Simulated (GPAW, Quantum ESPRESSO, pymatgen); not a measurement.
## GeS: a ladder of relaxations against experiment

A determination of GeS (Zeitschrift fuer Kristallographie, Kristallgeometrie, Kristallphysik, Kristallchemie (145,1977-148,1979) 148 295 1978; from the Crystallography Open Database) has the symmetry Pnma by its coordinates and, in the standard setting, a = 10.4810 Å, b = 3.6460 Å, c = 4.2990 Å; the temperature isn't stated. Of 2 other database entries left by a screen for date, conditions and known doubts (one for each paper, copies merged, outliers from papers on other subjects dropped), 1 agrees within 0.3 % on the edges; their volumes differ by -0.3 to -0.3 %. An edge of 10.494 Å at 300 K is reported in arxiv:2405.14817. The paper may order the axes otherwise. The calculations give a static lattice, without the thermal and zero-point expansion that the measured cell holds, so a cell somewhat smaller than measured can be the better one. How near does each level of theory come, and at what cost?

Calculated with Quantum ESPRESSO 7.5; plane-wave DFT, scalar-relativistic, without spin-orbit coupling; levels PBE, PBEsol, vdW-DF-cx and PBE-D3(BJ), program as each step says.

**1. The starting structure**

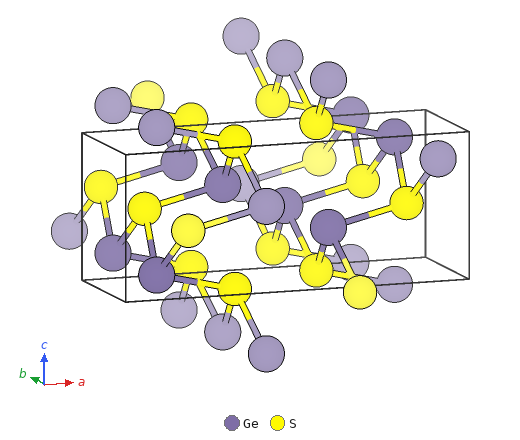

The cell as given, slightly off an axis (germanium purple, sulfur yellow). 1×2×1 cells are drawn. Some periodic images of atoms are drawn too.

**2. PBE, the base run (Quantum ESPRESSO, GBRV 1.5 ultrasoft)**

The work starts with PBE at the base settings of this series. The cutoff is 544 eV.

pw.in

```
&control
  calculation = 'vc-relax'
  pseudo_dir = './'
  outdir = './tmp'
  disk_io = 'none'
  tstress = .true.
  tprnfor = .true.
  forc_conv_thr = 3.89e-04
  etot_conv_thr = 1.0e-4
  nstep = 60
/
&system
  ibrav = 0
  nat = 8
  ntyp = 2
  ecutwfc = 40
  ecutrho = 240
  occupations = 'smearing'
  smearing = 'fd'
  degauss = 0.00367
/
&electrons
  conv_thr = 4.0e-08
  mixing_beta = 0.4
  electron_maxstep = 120
/
&ions
/
&cell
  press_conv_thr = 0.15
/
ATOMIC_SPECIES
  Ge 72.630 ge_pbe_v1.4.uspp.F.UPF
  S 32.060 s_pbe_v1.4.uspp.F.UPF
CELL_PARAMETERS angstrom
  10.48100000 0.00000000 0.00000000
  0.00000000 3.64600000 0.00000000
  0.00000000 0.00000000 4.29900000
ATOMIC_POSITIONS crystal
  Ge 0.12210000 0.25000000 0.12770000
  Ge 0.37790000 0.75000000 0.62770000
  Ge 0.62210000 0.25000000 0.37230000
  Ge 0.87790000 0.75000000 0.87230000
  S 0.84950000 0.25000000 0.50230000
  S 0.65050000 0.75000000 0.00230000
  S 0.34950000 0.25000000 0.99770000
  S 0.15050000 0.75000000 0.49770000
K_POINTS automatic
  3 7 6 0 0 0
```

Started as:

```
> OMP_NUM_THREADS=1 mpirun -n 4 pw.x -nk 4 -in pw.in > pw.x.log
```

Log:

```text
Program PWSCF v.7.5 starts

     This program is part of the open-source Quantum ESPRESSO suite
     for quantum simulation of materials; please cite
         "P. Giannozzi et al., J. Phys.:Condens. Matter 21 395502 (2009);
         "P. Giannozzi et al., J. Phys.:Condens. Matter 29 465901 (2017);
         "P. Giannozzi et al., J. Chem. Phys. 152 154105 (2020);
          URL
     in publications or presentations arising from this work. More details at

     Parallel version (MPI & OpenMP), running on       4 processor cores
     Number of MPI processes:                 4
     Threads/MPI process:                     1

     MPI processes distributed on     1 nodes
     215394 MiB available memory on the printing compute node when the environment starts

     Current dimensions of program PWSCF are:
     Max number of different atomic species (ntypx) = 10
     Max number of k-points (npk) =  40000
     Max angular momentum in pseudopotentials (lmaxx) =  4
     Message from routine setup:
     using ibrav=0 with symmetry is DISCOURAGED, use correct ibrav instead

     K-points division:     npool     =       4
     Subspace diagonalization in iterative solution of the eigenvalue problem:
     a serial algorithm will be used

     G-vector sticks info
     --------------------
     sticks:   dense  smooth     PW     G-vecs:    dense   smooth      PW
     Sum        2593    1725    517                69533    37905    6129

     Using Slab Decomposition

     bravais-lattice index     =            0
     lattice parameter (alat)  =      19.8062  a.u.
     unit-cell volume          =    1108.6218 (a.u.)^3
     number of atoms/cell      =            8
     number of atomic types    =            2
     number of electrons       =        80.00
     number of Kohn-Sham states=           48
     kinetic-energy cutoff     =      40.0000  Ry
     charge density cutoff     =     240.0000  Ry
     scf convergence threshold =      4.0E-08
     mixing beta               =       0.4000
     number of iterations used =            8  plain     mixing
     energy convergence thresh.=      1.0E-04
     force convergence thresh. =      3.9E-04
     press convergence thresh. =      1.5E-01
     Exchange-correlation=  SLA  PW   PBX  PBC
                           (   1   4   3   4   0   0   0)
     nstep                     =           60

     celldm(1)=  19.806220  celldm(2)=   0.000000  celldm(3)=   0.000000
     celldm(4)=   0.000000  celldm(5)=   0.000000  celldm(6)=   0.000000

     crystal axes: (cart. coord. in units of alat)
               a(1) = (   1.000000   0.000000   0.000000 )
               a(2) = (   0.000000   0.347868   0.000000 )
               a(3) = (   0.000000   0.000000   0.410171 )

     reciprocal axes: (cart. coord. in units 2 pi/alat)
               b(1) = (  1.000000  0.000000  0.000000 )
               b(2) = (  0.000000  2.874657  0.000000 )
               b(3) = (  0.000000  0.000000  2.438009 )

     PseudoPot. # 1 for Ge read from file:
     ./ge_pbe_v1.4.uspp.F.UPF
     Pseudo is Ultrasoft + core correction, Zval = 14.0
     Generated by new atomic code, or converted to UPF format
     Using radial grid of  873 points,  6 beta functions with:
                l(1) =   0
                l(2) =   0
                l(3) =   1
                l(4) =   1
                l(5) =   2
                l(6) =   2
     Q(r) pseudized with  8 coefficients,  rinner =    1.400   1.400   1.400
                                                       1.400   1.400

     PseudoPot. # 2 for S  read from file:
     ./s_pbe_v1.4.uspp.F.UPF
     Pseudo is Ultrasoft + core correction, Zval =  6.0
     Generated by new atomic code, or converted to UPF format
     Using radial grid of  907 points,  6 beta functions with:
                l(1) =   0
                l(2) =   0
                l(3) =   1
                l(4) =   1
[...]
Q(r) pseudized with  8 coefficients,  rinner =    1.300   1.300   1.300
                                                       1.300   1.300

     atomic species   valence    mass     pseudopotential
     Ge               14.00    72.63000     Ge( 1.00)
     S                 6.00    32.06000     S ( 1.00)

      8 Sym. Ops., with inversion, found ( 6 have fractional translation)

   Cartesian axes

     site n.     atom                  positions (alat units)
         1        Ge     tau(   1) = (   0.1221000   0.0869669   0.0523788  )
         2        Ge     tau(   2) = (   0.3779000   0.2609007   0.2574642  )
         3        Ge     tau(   3) = (   0.6221000   0.0869669   0.1527066  )
         4        Ge     tau(   4) = (   0.8779000   0.2609007   0.3577920  )
         5        S      tau(   5) = (   0.8495000   0.0869669   0.2060288  )
         6        S      tau(   6) = (   0.6505000   0.2609007   0.0009434  )
         7        S      tau(   7) = (   0.3495000   0.0869669   0.4092274  )
         8        S      tau(   8) = (   0.1505000   0.2609007   0.2041420  )

     number of k points=    32  Fermi-Dirac smearing, width (Ry)=  0.0037
     [... k-point list left out ...]

     Dense  grid:    69533 G-vectors     FFT dimensions: ( 100,  36,  48)

     Smooth grid:    37905 G-vectors     FFT dimensions: (  80,  30,  36)

[...]
a(3) = (   0.000000   0.000000   0.422796 )

     reciprocal axes: (cart. coord. in units 2 pi/alat)
               b(1) = (  0.972988  0.000000  0.000000 )
               b(2) = (  0.000000  2.853466  0.000000 )
               b(3) = (  0.000000  0.000000  2.365207 )

     PseudoPot. # 1 for Ge read from file:
     ./ge_pbe_v1.4.uspp.F.UPF
     Pseudo is Ultrasoft + core correction, Zval = 14.0
     Generated by new atomic code, or converted to UPF format
     Using radial grid of  873 points,  6 beta functions with:
[...]
Q(r) pseudized with  8 coefficients,  rinner =    1.400   1.400   1.400
                                                       1.400   1.400

     PseudoPot. # 2 for S  read from file:
     ./s_pbe_v1.4.uspp.F.UPF
     Pseudo is Ultrasoft + core correction, Zval =  6.0
     Generated by new atomic code, or converted to UPF format
     Using radial grid of  907 points,  6 beta functions with:
[...]
l(2) =   0
                l(3) =   1
                l(4) =   1
                l(5) =   2
                l(6) =   2
     Q(r) pseudized with  8 coefficients,  rinner =    1.300   1.300   1.300
                                                       1.300   1.300

     atomic species   valence    mass     pseudopotential
     Ge               14.00    72.63000     Ge( 1.00)
     S                 6.00    32.06000     S ( 1.00)

      8 Sym. Ops., with inversion, found ( 6 have fractional translation)

   Cartesian axes

     site n.     atom                  positions (alat units)
         1        Ge     tau(   1) = (   0.1294171   0.0876127   0.0556529  )
         2        Ge     tau(   2) = (   0.3844640   0.2628382   0.2670509  )
         3        Ge     tau(   3) = (   0.6432981   0.0876127   0.1557450  )
         4        Ge     tau(   4) = (   0.8983450   0.2628382   0.3671430  )
         5        S      tau(   5) = (   0.8708632   0.0876127   0.2131719  )
         6        S      tau(   6) = (   0.6707799   0.2628382   0.0017740  )
         7        S      tau(   7) = (   0.3569822   0.0876127   0.4210219  )
         8        S      tau(   8) = (   0.1568989   0.2628382   0.2096240  )

     number of k points=    32  Fermi-Dirac smearing, width (Ry)=  0.0037
     [... k-point list left out ...]

     Dense  grid:    74283 G-vectors     FFT dimensions: ( 108,  36,  48)

     Smooth grid:    40375 G-vectors     FFT dimensions: (  90,  30,  36)

     Estimated max dynamical RAM per process >     153.56 MB

     Estimated total dynamical RAM >     559.81 MB

     Check: negative core charge=   -0.000001

     Initial potential from superposition of free atoms

     starting charge      79.9964, renormalised to      80.0000
     Starting wfcs are   52 randomized atomic wfcs

[...]
per-process dynamical memory:    95.4 Mb

     Self-consistent Calculation

[...]
c_bands:  1 eigenvalues not converged
[...]
total energy              =    -951.15065980 Ry
[...]
iteration #  7     ecut=    40.00 Ry     beta= 0.40
     Davidson diagonalization with overlap
     ethr =  2.68E-09,  avg # of iterations =  3.8

     total cpu time spent up to now is      492.7 secs

     total energy              =    -951.15066066 Ry
     estimated scf accuracy    <       0.00000034 Ry

     iteration #  8     ecut=    40.00 Ry     beta= 0.40
     Davidson diagonalization with overlap
     ethr =  4.30E-10,  avg # of iterations =  3.5

     total cpu time spent up to now is      496.8 secs

     total energy              =    -951.15066078 Ry
     estimated scf accuracy    <       0.00000007 Ry

     iteration #  9     ecut=    40.00 Ry     beta= 0.40
     Davidson diagonalization with overlap
     ethr =  8.94E-11,  avg # of iterations =  3.5

     total cpu time spent up to now is      500.8 secs

     total energy              =    -951.15066080 Ry
     estimated scf accuracy    <          8.0E-09 Ry

     iteration # 10     ecut=    40.00 Ry     beta= 0.40
     Davidson diagonalization with overlap
     ethr =  9.97E-12,  avg # of iterations =  3.8

     total cpu time spent up to now is      505.2 secs

     total energy              =    -951.15066081 Ry
     estimated scf accuracy    <          1.9E-09 Ry

     iteration # 11     ecut=    40.00 Ry     beta= 0.40
     Davidson diagonalization with overlap
     ethr =  2.44E-12,  avg # of iterations =  2.1

     total cpu time spent up to now is      508.9 secs

     End of self-consistent calculation
     [... eigenvalues left out ...]
     the Fermi energy is     7.2817 ev

!    total energy              =    -951.15066081 Ry
     estimated scf accuracy    <          1.3E-10 Ry
     smearing contrib. (-TS)   =      -0.00000002 Ry
     internal energy E=F+TS    =    -951.15066079 Ry

     The total energy is F=E-TS. E is the sum of the following terms:
     one-electron contribution =    -569.64427990 Ry
     hartree contribution      =     346.58527929 Ry
     xc contribution           =    -266.60954703 Ry
     ewald contribution        =    -461.48211316 Ry

     convergence has been achieved in  11 iterations

     Forces acting on atoms (cartesian axes, Ry/au):

[...]
atom    4 type  1   force =     0.00006554   -0.00000000   -0.00013059
     atom    5 type  2   force =     0.00000952    0.00000000    0.00000558
     atom    6 type  2   force =    -0.00000952    0.00000000    0.00000558
     atom    7 type  2   force =     0.00000952    0.00000000   -0.00000558
     atom    8 type  2   force =    -0.00000952    0.00000000   -0.00000558

     Total force =     0.000293     Total SCF correction =     0.000021

     Computing stress (Cartesian axis) and pressure

          total   stress  (Ry/bohr**3)                   (kbar)     P=        0.33
   0.00000234   0.00000000   0.00000000            0.34        0.00        0.00
   0.00000000   0.00000061   0.00000000            0.00        0.09        0.00
   0.00000000   0.00000000   0.00000375            0.00        0.00        0.55

     Message from routine punch:
     Nothing written, as per user request (disk_io='none')

     [... timings left out ...]
=------------------------------------------------------------------------------=
   JOB DONE.
=------------------------------------------------------------------------------=
```

It took 8.5 min on 4 MPI ranks of Arm Neoverse V2, shared host; peak memory 0.72 GiB; 34 min of CPU time.

Relaxation path:

```tsv
step	energy less that of the first step (eV)	largest force (eV/Å)	volume (Å³)
1	0.0000	0.1558	164.28
2	-0.0266	0.0396	166.32
3	-0.0404	0.0742	168.55
4	-0.0442	0.1155	169.98
5	-0.0468	0.1193	170.98
6	-0.0498	0.1008	172.01
7	-0.0535	0.0493	173.35
8	-0.0550	0.0205	173.91
9	-0.0559	0.0280	174.04
10	-0.0567	0.0342	174.12
11	-0.0578	0.0360	174.28
12	-0.0590	0.0277	174.66
13	-0.0594	0.0122	175.11
14	-0.0595	0.0056	175.27
15	-0.0595	0.0038	175.33
16	-0.0606	0.0038	175.33
```

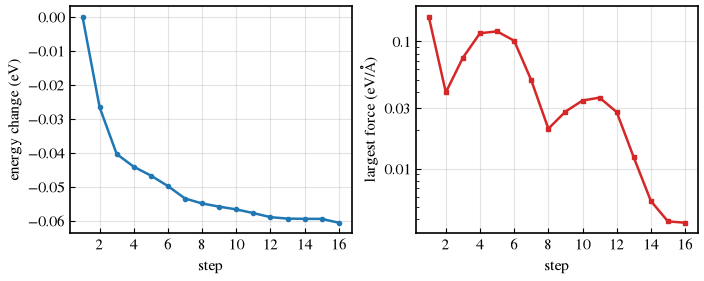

Energy and largest force along the relaxation.

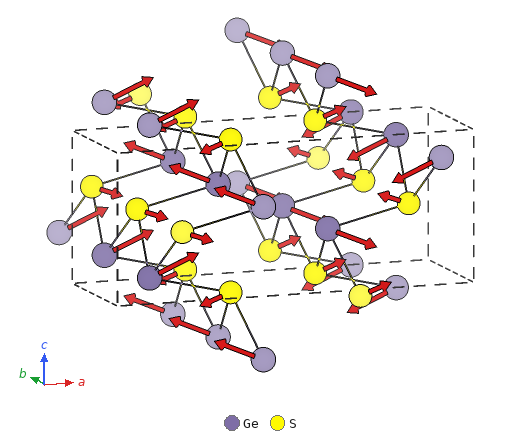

Displacements in the relaxation, exaggerated, measured against the changing cell; the longest in the cell stands for 0.04 Å. 1×2×1 cells are drawn. Some periodic images of atoms are drawn too.

```tsv
conventional cell, symmetrised	before	after	change
a (Å)	10.481	10.772	+2.8 %
b (Å)	3.646	3.673	+0.7 %
c (Å)	4.299	4.431	+3.1 %
volume (Å³/atom)	20.54	21.92	+6.7 %
```

The atoms that moved most (Å, as changes of fractional coordinates times the final cell):

```tsv
atom	dx	dy	dz	length
Ge2	-0.041	0.000	0.017	0.045
Ge1	0.041	0.000	0.017	0.045
Ge4	-0.041	0.000	-0.017	0.045
Ge3	0.041	0.000	-0.017	0.045
S5	-0.023	0.000	0.008	0.025
S6	0.023	0.000	0.008	0.025
S8	0.023	0.000	-0.008	0.025
S7	-0.023	0.000	-0.008	0.025
```

The relaxed structure:

```cif
data_structure
_symmetry_space_group_name_H-M 'P 1'
_symmetry_Int_Tables_number 1
_cell_length_a 10.7720
_cell_length_b 3.6731
_cell_length_c 4.4313
_cell_angle_alpha 90.000
_cell_angle_beta 90.000
_cell_angle_gamma 90.000
_cell_volume 175.33
loop_
_atom_site_label
_atom_site_type_symbol
_atom_site_fract_x
_atom_site_fract_y
_atom_site_fract_z
_atom_site_occupancy
Ge1 Ge 0.12592 0.25000 0.13163 1
Ge2 Ge 0.37408 0.75000 0.63163 1
Ge3 Ge 0.62592 0.25000 0.36837 1
Ge4 Ge 0.87408 0.75000 0.86837 1
S5 S 0.84734 0.25000 0.50420 1
S6 S 0.65266 0.75000 0.00420 1
S7 S 0.34734 0.25000 0.99580 1
S8 S 0.15266 0.75000 0.49580 1
```

Quantum ESPRESSO ends a cell relaxation with one calculation on a basis chosen anew, whose energy isn't comparable with those of the walk. The program keeps the symmetry of the start, so no distortion to lower symmetry was tested.

Conventional cell: a = 10.7720 Å (+2.78 %), b = 3.6731 Å (+0.74 %), c = 4.4313 Å (+3.08 %); volume 21.916 Å³ an atom.

PBE: volume error +6.7 %.

**3. PBEsol**

PBEsol was built with lattice constants of solids in mind.

pw.in: that of step 2 with these lines changed.

```diff
@@ -32,4 +32,4 @@
 ATOMIC_SPECIES
-  Ge 72.630 ge_pbe_v1.4.uspp.F.UPF
-  S 32.060 s_pbe_v1.4.uspp.F.UPF
+  Ge 72.630 ge_pbesol_v1.4.uspp.F.UPF
+  S 32.060 s_pbesol_v1.4.uspp.F.UPF
 CELL_PARAMETERS angstrom
```

Log:

```text
[banner, memory and clock lines left out]
Program PWSCF v.7.5 starts

          URL

     Message from routine setup:
     using ibrav=0 with symmetry is DISCOURAGED, use correct ibrav instead

     G-vector sticks info

     bravais-lattice index     =            0
     lattice parameter (alat)  =      19.8062  a.u.
     unit-cell volume          =    1108.6218 (a.u.)^3
     number of atoms/cell      =            8
[...]
SCF correction compared to forces is large: reduce conv_thr to get better values

     Computing stress (Cartesian axis) and pressure

          total   stress  (Ry/bohr**3)                   (kbar)     P=        0.28
[...]
0.00000000   0.00000097   0.00000000            0.00        0.14        0.00
   0.00000000   0.00000000   0.00000250            0.00        0.00        0.37

     Message from routine punch:
     Nothing written, as per user request (disk_io='none')

     [... timings left out ...]
[key lines of the parts left out:]
!    total energy              =    -948.98348683 Ry
the Fermi energy is     8.5504 ev
convergence has been achieved in  11 iterations
```

It took 12 min on 4 MPI ranks; peak memory 0.68 GiB.

Conventional cell: a = 10.2971 Å (-1.75 %), b = 3.6638 Å (+0.49 %), c = 4.1458 Å (-3.56 %); volume 19.551 Å³ an atom.

PBEsol: volume error -4.8 %, against +6.7 % for PBE; the edges move by 6.44 % at most.

**4. vdW-DF-cx**

vdW-DF-cx is a nonlocal functional that holds dispersion in the density itself; it runs on the PBE potentials.

pw.in: that of step 3 with these lines changed.

```diff
@@ -20,2 +20,3 @@
   degauss = 0.00367
+  input_dft = 'vdw-df-cx'
 /
@@ -32,4 +33,4 @@
 ATOMIC_SPECIES
-  Ge 72.630 ge_pbesol_v1.4.uspp.F.UPF
-  S 32.060 s_pbesol_v1.4.uspp.F.UPF
+  Ge 72.630 ge_pbe_v1.4.uspp.F.UPF
+  S 32.060 s_pbe_v1.4.uspp.F.UPF
 CELL_PARAMETERS angstrom
```

Log:

```text
[banner, memory and clock lines left out]
Program PWSCF v.7.5 starts

          URL

     IMPORTANT: XC functional enforced from input :
     Exchange-correlation= VDW-DF-CX
                           (   1   4  27   0   1   0   0)
     Any further DFT definition will be discarded
     Please, verify this is what you really want

     Message from routine setup:
     using ibrav=0 with symmetry is DISCOURAGED, use correct ibrav instead

[...]
0.00000000   0.00000000   0.00000651            0.00        0.00        0.96

     Message from routine punch:
     Nothing written, as per user request (disk_io='none')

     [... timings left out ...]
Note: The following floating-point exceptions are signalling: IEEE_UNDERFLOW_FLAG
Note: The following floating-point exceptions are signalling: IEEE_UNDERFLOW_FLAG
Note: The following floating-point exceptions are signalling: IEEE_UNDERFLOW_FLAG
Note: The following floating-point exceptions are signalling: IEEE_UNDERFLOW_FLAG
[key lines of the parts left out:]
!    total energy              =    -946.54360301 Ry
the Fermi energy is     8.3203 ev
convergence has been achieved in  11 iterations
```

Wall time 13 min (4 MPI ranks); peak memory 0.96 GiB.

Conventional cell: a = 10.3810 Å (-0.95 %), b = 3.6744 Å (+0.78 %), c = 4.1661 Å (-3.09 %); volume 19.864 Å³ an atom.

vdW-DF-cx: volume error -3.3 %, against +6.7 % for PBE; the edges move by 5.98 % at most.

[end of part 1 of 2]

[Logs are printed without paths, hosts, clocks, repeated set-up lines and the standing remarks that a program may print on its own settings, such as how far it seeks lower states.]

[Hosts, paths, dates, database ids (printed as entryN), source tags and the programs' standing remarks are cut or masked in the printed files.]

[Quantum ESPRESSO's closing line is left out.]
